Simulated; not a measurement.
**ReB$_{2}$: single-point calculation**

The run: single-point calculation of ReB$_{2}$ (P6₃/mmc, 6 atoms in the cell). Method and program: DFT, PBE, plane waves, PAW, spin-orbit coupling.

The structure derives from an entry of the Crystallography Open Database. Figures and captions count atoms from 1; the log counts them from 0 in places.

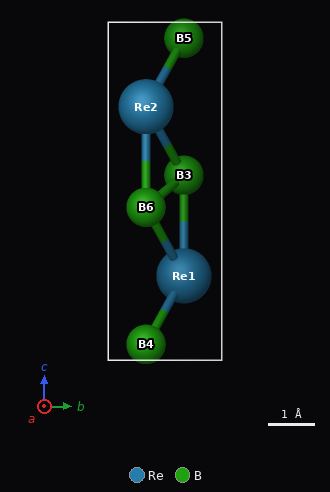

*The input geometry (ball-and-stick view of the cell of the calculation, along the a axis; atoms are numbered from 1 in the order of the input). An atom can appear more than once, as a periodic image.*

Near neighbours in the periodic cell (some may lie outside the picture): Re has 8 B at 2.23 to 2.26 Å; B has 3 B at 1.82 Å and 4 Re at 2.23 to 2.26 Å.

### Key numbers

| quantity | value |
| --- | --- |
| outcome | converged |
| space group (tolerance 0.01 Å) | P6₃/mmc (194) |
| electrons treated | 42 |
| free energy | −22416.0999 eV |
| Fermi energy | 18.337 eV |
| net moment of the cell | 0.00 μB |
| integrated absolute moment | 0.00 μB |
| pressure | 0.05 GPa |
| largest force (length of the vector) | 0.035 eV/Å |
| hardware | 4 threads of Arm Neoverse V1, 24 GiB of memory available, shared host |
| wall time | 39 s (CPU time 2.5 min) |
| peak memory | 1.2 GiB |

### Notes

Settings chosen away from the usual ones: kpoints.mp_grid.shift = [0.5, 0.5, 0.5], basis.ecutwfc = "51.4 Ry". The program warns: the k-point mesh lowers the symmetry that the run can use.

### Input file
```yaml
crystal:
  lattice:
    - [2.909103410699, -2.886734371859e-11, 0.0]
    - [-1.454551705324, 2.519357455916, 0.0]
    - [0.0, 0.0, 7.4970581277]
  atoms:
    - { symbol: Re, position: [0.3333333333333, 0.6666666666667, 0.25] }
    - { symbol: Re, position: [0.6666666666667, 0.3333333333333, 0.75] }
    - { symbol: B, position: [0.3333333333333, 0.6666666666667, 0.54743257] }
    - { symbol: B, position: [0.6666666666667, 0.3333333333333, 0.04743257] }
    - { symbol: B, position: [0.3333333333333, 0.6666666666667, 0.95256743] }
    - { symbol: B, position: [0.6666666666667, 0.3333333333333, 0.45256743] }
basis:
  ecutwfc: "51.4 Ry"
  ecutrho_ratio: 4
kpoints:
  mp_grid: { grid: [12, 12, 4], shift: [0.5, 0.5, 0.5] }
hamiltonian:
  xc: pbe
scf:
  occupations: { method: gaussian, width: 0.05 }
output:
  forces: true
  stress: true
  write_density: true
  write_potential: true
  elf: true
  volumetric_format: npy
magnetization:
  noncollinear: true
  spin_orbit: true
```

Launch command:
```bash
dft run input.yaml --threads 4 --pin off --max-ram 7168MiB --backend cpu --events-out ev --progress --plain --runs-dir out
```

### Log
```
Warning: crystal.symmetry: narrowed to the stabiliser of the k-point mesh — unitary ops 24 → 8, anti-unitary 24 → 8; excluded 32 operations that carry a point of the 12×12×4 mesh (shift [0.5, 0.5, 0.5]) off the mesh (the run samples exactly the mesh kpoints.mp_grid names, as under crystal.symmetry.detect: false, and its converged state has the mesh's symmetry, not the crystal's; ε∞, the Born charges and the force constants of a linear response (`dielectric:` by the response, `phonons.method: dfpt`) are averaged over those of the crystal's operations that the state keeps within a tolerance, where `mesh_tensors`, `unaveraged_element` or `gamma_mean_max_change_ev_ang2` stands beside them; a row that `dielectric.field_direction` solves alone is averaged likewise, with nothing beside; a Γ-centred mesh of equal divisions is mapped onto itself by every operation and keeps the whole group, as does a half-shifted one under kpoints.further_shifts: images)
Engine: dft, aarch64-unknown-linux-gnu
Pseudopotentials: kind: paw_fr
Pseudopotential: Re, paw_fr, valence charge 15, recommended cutoff 420 eV (normal), Re.paw#standard-fr
Pseudopotential: B, paw_fr, valence charge 3, recommended cutoff 420 eV (normal), B.paw#standard-fr
Functional definition: PBE
  parameter kappa = 0.804
  parameter beta = 0.06672455060314922
  exchange = pbe_x(kappa = kappa, mu = beta*pi^2/3)
  correlation = pbe_c(beta = beta)
non-collinear run that drives no moment, with spin-orbit: no starting moment large enough to seed its density (crystal.atoms[].spin), no starting occupations that ask for one, no magnetisation constraint and no magnetic field, so the semilocal B_xc is pinned to zero
Crystal: 6 atoms, lattice volume = 54.946 Å³
Basis set: ecut = 699.3326265218916 eV, 2325 PW (Γ), exchange–correlation on 54×54×144 points (8 copies of the dense FFT grid, shifted against one another)
Bands: 54, of which v1, the nominal top of the filled ones, is band 42 counted from 1 (41 counted from 0)
Symmetry: 8 space group operations + 8 with time reversal
k-points: 84 of 576
Projection manifold: j_resolved (fully-relativistic pseudo-atomic orbitals)
Non-local potential: Re, projectors of the file, l = 0: 3, l = 1: 4, l = 2: 4, l = 3: 2
Non-local potential: B, projectors of the file, l = 0: 2, l = 1: 4, l = 2: 2
PAW form: soft (Blöchl's): semilocal exchange-correlation on the pseudo side does not see the compensation charge
PAW one-centre angular grid: Re, 590 points (default); XC on 64 Gauss nodes
PAW one-centre angular grid: B, 110 points (default); XC on 64 Gauss nodes
Initial density: superposition of atomic densities (chi_scale 0.1, normalization cell, long waves kept (reshape's long-wave potential 0.00 eV rms))
Initial wavefunctions: pseudopotential atomic-orbital guess
Functional: x = pbe(κ = 0.804, μ = 0.2195149727645171), c = pbe(β = 0.06672455060314922)
SCF iter   1: F=—  HF=-22418.601897 eV  |F-HF|=—  |Δ(HF+E_count)|=         —  Δρ=1.05e-1  dr2=1.02e1  dr2_m=0.00e0 (ungated)  ethr=3.10e-3  |M|=0.00e0 ∫|m|=0.00e0 μB  |m|>n=0.0e0 m-floor=0.0e0 τ_xc=0.0e0  β_m=0.30  ⟨swp⟩=5.6  Hψ=11247  notcnv=0  defer=86
preconditioner: auto → Kerker (q_TF=auto, 2.609 Å⁻¹)  [metal: Δε(μ)=0.033 eV  Ē_g=9.252 eV  σ=0.050 eV  W_gap=0.34  n_scr=12 (ndim 8)  ℏωp=25.5 eV  f_vac=0.000  D(μ)=2.23/eV (n_scr^D=24)]
spin=Noncollinear: Kerker preconditioning applied to the charge; magnetization (m_x, m_y, m_z) channels mix plain (no charge-response kernel on spin).
SCF iter   2: F=—  HF=-22416.961881 eV  |F-HF|=—  |Δ(HF+E_count)|=    1.64e0  Δρ=6.39e-2  dr2=3.52e0  dr2_m=0.00e0 (ungated)  ethr=3.10e-3  |M|=0.00e0 ∫|m|=0.00e0 μB  |m|>n=0.0e0 m-floor=0.0e0 τ_xc=0.0e0  β_m=0.51  ⟨swp⟩=2.3  Hψ=3774  notcnv=0  defer=518
SCF iter   3: F=—  HF=-22416.128330 eV  |F-HF|=—  |Δ(HF+E_count)|=   8.34e-1  Δρ=1.47e-2  dr2=1.09e-1  dr2_m=0.00e0 (ungated)  ethr=3.10e-3  |M|=0.00e0 ∫|m|=0.00e0 μB  |m|>n=0.0e0 m-floor=0.0e0 τ_xc=0.0e0  β_m=0.76  ⟨swp⟩=2.7  Hψ=3463  notcnv=0  defer=518
SCF iter   4: F=—  HF=-22416.101585 eV  |F-HF|=—  |Δ(HF+E_count)|=   2.67e-2  Δρ=4.23e-3  dr2=1.28e-2  dr2_m=0.00e0 (ungated)  ethr=2.59e-4  |M|=0.00e0 ∫|m|=0.00e0 μB  |m|>n=0.0e0 m-floor=0.0e0 τ_xc=0.0e0  β_m=0.83  ⟨swp⟩=2.5  Hψ=3987  notcnv=0  defer=510
SCF iter   5: F=—  HF=-22416.099695 eV  |F-HF|=—  |Δ(HF+E_count)|=   1.89e-3  Δρ=8.59e-4  dr2=4.59e-4  dr2_m=0.00e0 (ungated)  ethr=3.05e-5  |M|=0.00e0 ∫|m|=0.00e0 μB  |m|>n=0.0e0 m-floor=0.0e0 τ_xc=0.0e0  β_m=0.92  ⟨swp⟩=2.0  Hψ=2934  notcnv=0  defer=510
SCF iter   6: F=—  HF=-22416.099798 eV  |F-HF|=—  |Δ(HF+E_count)|=   1.03e-4  Δρ=1.79e-4  dr2=2.19e-5  dr2_m=0.00e0 (ungated)  ethr=1.09e-6  |M|=0.00e0 ∫|m|=0.00e0 μB  |m|>n=0.0e0 m-floor=0.0e0 τ_xc=0.0e0  β_m=0.96  ⟨swp⟩=2.2  Hψ=2786  notcnv=0  defer=510
SCF iter   7: F=—  HF=-22416.099887 eV  |F-HF|=—  |Δ(HF+E_count)|=   8.86e-5  Δρ=2.41e-5  dr2=4.58e-7  dr2_m=0.00e0 (ungated)  ethr=5.21e-8  |M|=0.00e0 ∫|m|=0.00e0 μB  |m|>n=0.0e0 m-floor=0.0e0 τ_xc=0.0e0  β_m=0.98  ⟨swp⟩=2.0  Hψ=3034  notcnv=0  defer=510
SCF iter   8: F=-22416.099887 eV  HF=-22416.099887 eV  |F-HF|=3.29e-9  |Δ(HF+E_count)|=   2.80e-8  Δρ=4.80e-6  dr2=1.12e-8  dr2_m=0.00e0 (ungated)  ethr=2.38e-10  |M|=0.00e0 ∫|m|=0.00e0 μB  |m|>n=0.0e0 m-floor=0.0e0 τ_xc=0.0e0  ⟨swp⟩=16.0  Hψ=16883  notcnv=0
SCF 1 converged in 8 iterations: F = -22416.099887 eV  dr2 = 1.12e-8
  greatest PAW one-centre occupation: 1.000 electrons in one spin orbital (limit 2), on the Re atom at site 0 (counted from 0), in its partial waves of l = 0
SCF converged after 8 iterations
Magnetization: |M| = 0.0000 μB,  M = (+0.0000, +0.0000, +0.0000) μB
Absolute magnetization: 0.0000 μB (∫|m|)
  site 0: m = (+0.0000, +0.0000, +0.0000) μB, |m| = 0.0000 μB  (R = 0.92 Å)
  site 1: m = (+0.0000, +0.0000, +0.0000) μB, |m| = 0.0000 μB  (R = 0.92 Å)
  site 2: m = (+0.0000, +0.0000, +0.0000) μB, |m| = 0.0000 μB  (R = 0.75 Å)
  site 3: m = (+0.0000, +0.0000, +0.0000) μB, |m| = 0.0000 μB  (R = 0.75 Å)
  site 4: m = (+0.0000, +0.0000, +0.0000) μB, |m| = 0.0000 μB  (R = 0.75 Å)
  site 5: m = (+0.0000, +0.0000, +0.0000) μB, |m| = 0.0000 μB  (R = 0.75 Å)
Free energy (F): -22416.099887 eV
Harris-Foulkes:  -22416.099887 eV  (|F-HF|=3.29e-9)
Internal energy: -22416.098339 eV  (E = F + TS)
E sigma→0 (E₀):  -22416.099113 eV
Entropy (-TS):   -0.001548 eV (-0.258 meV/atom)
Fermi energy:    18.336716 eV
--- Per-component energies (eV) ---
  E_band       = -202.075897
  E_kinetic    = 1282.586391
  E_local      = -2118.127392  (includes V_loc(G=0)·N_el)
  E_nonlocal   = 127.184713
  E_hartree    = 781.723500
  E_xc         = -937.884299
  E_vxc        = -764.631840  (∫ρ·V_xc dr)
  E_paw        = -17677.019099  (= ΣΔE_a)
  E_vpaw       = -292.538386  (= ΣTr[D̂ρ^β])
  E_aug_tail   = -0.000018  (compensation charges beyond the density's cutoff)
  E_ewald      = -3874.562136
  E_smearing   = -0.001548  (= −TS)
  E_closure    = -0.000000  (closes the sum)
  Σ components = -22416.099887   (vs F -22416.099887, Δ=0.00e0)
--- Forces (eV/Å), atoms counted from 1 ---
  atom   1  Re    -0.00374308     0.00216107     0.00000000
  atom   2  Re     0.00374308    -0.00216107    -0.00000000
  atom   3  B     -0.00504871     0.00291487     0.03425837
  atom   4  B      0.00504871    -0.00291487     0.03425837
  atom   5  B     -0.00504871     0.00291487    -0.03425837
  atom   6  B      0.00504871    -0.00291487    -0.03425837
  max |Σ_I F_I| component: 8.67e-18 eV/Å
--- Stress (GPa, compression-positive) ---
        0.546800      -0.083130       0.000000
       -0.083130       0.450809      -0.000000
        0.000000      -0.000000      -0.855195
  P = ⅓ Tr σ = 0.0475 GPa (0.475 kbar)
--- Band table (eV; the first three rows and the last of 84) ---
  k-point 0: bands = ["-61.7231", "-61.7231", "-61.7229", "-61.7229", "-31.6185", "-31.6185", "-31.6155", "-31.6155", "-20.8325", "-20.8325", "-20.8089", "-20.8089", "-20.4760", "-20.4760", "-20.4739", "-20.4739", "4.2819", "4.2819", "6.2072", "6.2072", "8.7317", "8.7317", "11.4269", "11.4269", "14.4300", "14.4300", "14.5684", "14.5684", "15.2640", "15.2640", "15.4806", "15.4806", "15.8744", "15.8744", "15.8940", "15.8940", "16.2779", "16.2779", "16.3833", "16.3833", "17.9346", "17.9346", "18.3616", "18.3616", "20.4852", "20.4852", "20.5661", "20.5661", "22.5255", "22.5255", "22.9192", "22.9192", "23.2719", "23.2719"]
  k-point 1: bands = ["-61.7230", "-61.7230", "-61.7230", "-61.7230", "-31.6176", "-31.6176", "-31.6164", "-31.6164", "-20.8256", "-20.8256", "-20.8158", "-20.8158", "-20.4754", "-20.4754", "-20.4745", "-20.4745", "4.6736", "4.6736", "5.3946", "5.3946", "9.7761", "9.7761", "10.8186", "10.8186", "14.5186", "14.5186", "14.5737", "14.5737", "15.2440", "15.2440", "15.3326", "15.3326", "15.7573", "15.7573", "15.7837", "15.7837", "16.7035", "16.7035", "16.8747", "16.8747", "17.3362", "17.3362", "17.6076", "17.6076", "21.3209", "21.3209", "21.4724", "21.4724", "22.2458", "22.2458", "22.5168", "22.5168", "22.8620", "22.8620"]
  k-point 2: bands = ["-61.7171", "-61.7171", "-61.7170", "-61.7170", "-31.6359", "-31.6359", "-31.6332", "-31.6332", "-20.8464", "-20.8464", "-20.8251", "-20.8251", "-20.5433", "-20.5433", "-20.5408", "-20.5408", "4.6500", "4.6500", "6.4424", "6.4424", "9.2318", "9.2318", "11.8385", "11.8385", "13.7587", "13.7587", "14.2254", "14.2254", "14.9922", "14.9922", "15.1594", "15.1594", "15.4858", "15.4858", "15.8861", "15.8861", "16.1750", "16.1750", "16.6791", "16.6791", "17.2211", "17.2211", "18.1233", "18.1233", "20.0089", "20.0089", "20.2233", "20.2233", "22.7936", "22.7936", "23.2143", "23.2143", "23.7811", "23.7811"]
  k-point 83: bands = ["-61.6875", "-61.6875", "-61.6874", "-61.6874", "-31.7233", "-31.7233", "-31.7229", "-31.7229", "-21.0366", "-21.0366", "-21.0357", "-21.0357", "-20.7307", "-20.7307", "-20.7282", "-20.7282", "7.9461", "7.9461", "8.2873", "8.2873", "9.8659", "9.8659", "10.3234", "10.3234", "11.9264", "11.9264", "12.6035", "12.6035", "13.4179", "13.4179", "13.7854", "13.7854", "14.2739", "14.2739", "15.0141", "15.0141", "16.4341", "16.4341", "16.8175", "16.8175", "19.2580", "19.2580", "20.4084", "20.4084", "21.0027", "21.0027", "21.5060", "21.5060", "21.8300", "21.8300", "22.2312", "22.2312", "23.5316", "23.5316"]
```

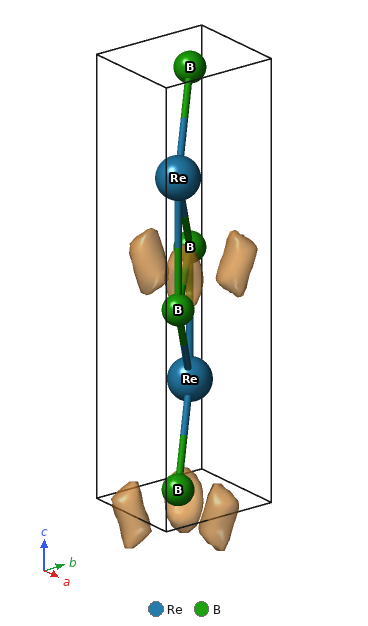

*Isosurface of the electron localisation function at 0.75 (orange), seen slightly off an axis. Only the valence region is drawn (cores and ρ < 0.01 e/Å³ removed). Sticks mark near contacts. The outline is the cell set on symmetry axes.*

The ELF exceeds this value in six regions between bonded B–B atoms (shared pairs), counted in one cell of 6 atoms. Re–B (2.23 Å): the ELF is about 0.25 at the midpoint. In a PAW calculation such maps are meaningful between the atoms, not at the nuclei.

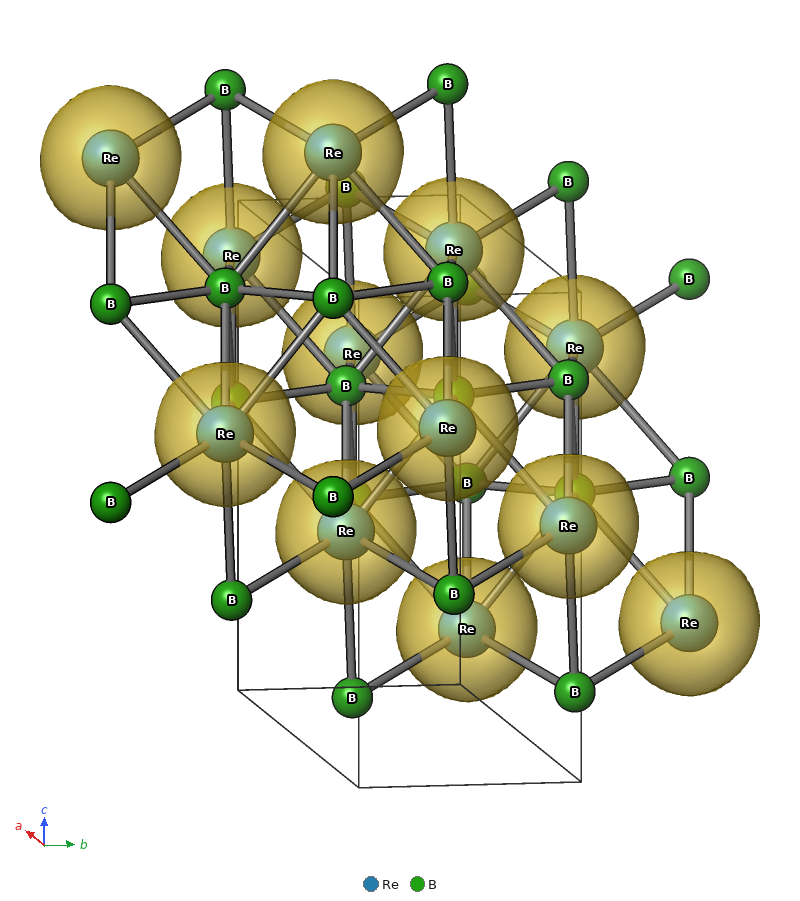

*Isosurface of the valence charge density (pseudo) at 1 e/Å³ (yellow), seen at an oblique angle. Sticks mark near contacts. The outline is the cell set on symmetry axes.*

At this value the density breaks into separate islands; it holds about 45 % of the electrons treated as valence (semicore included). It is pinched off along the B–B (1.82 Å) and Re–B (2.23 Å) contacts. On the grid the lowest density along these lines, outside the cores, is 0.71 e/Å³ (B–B, 1.82 Å) and 0.59 e/Å³ (Re–B, 2.23 Å).
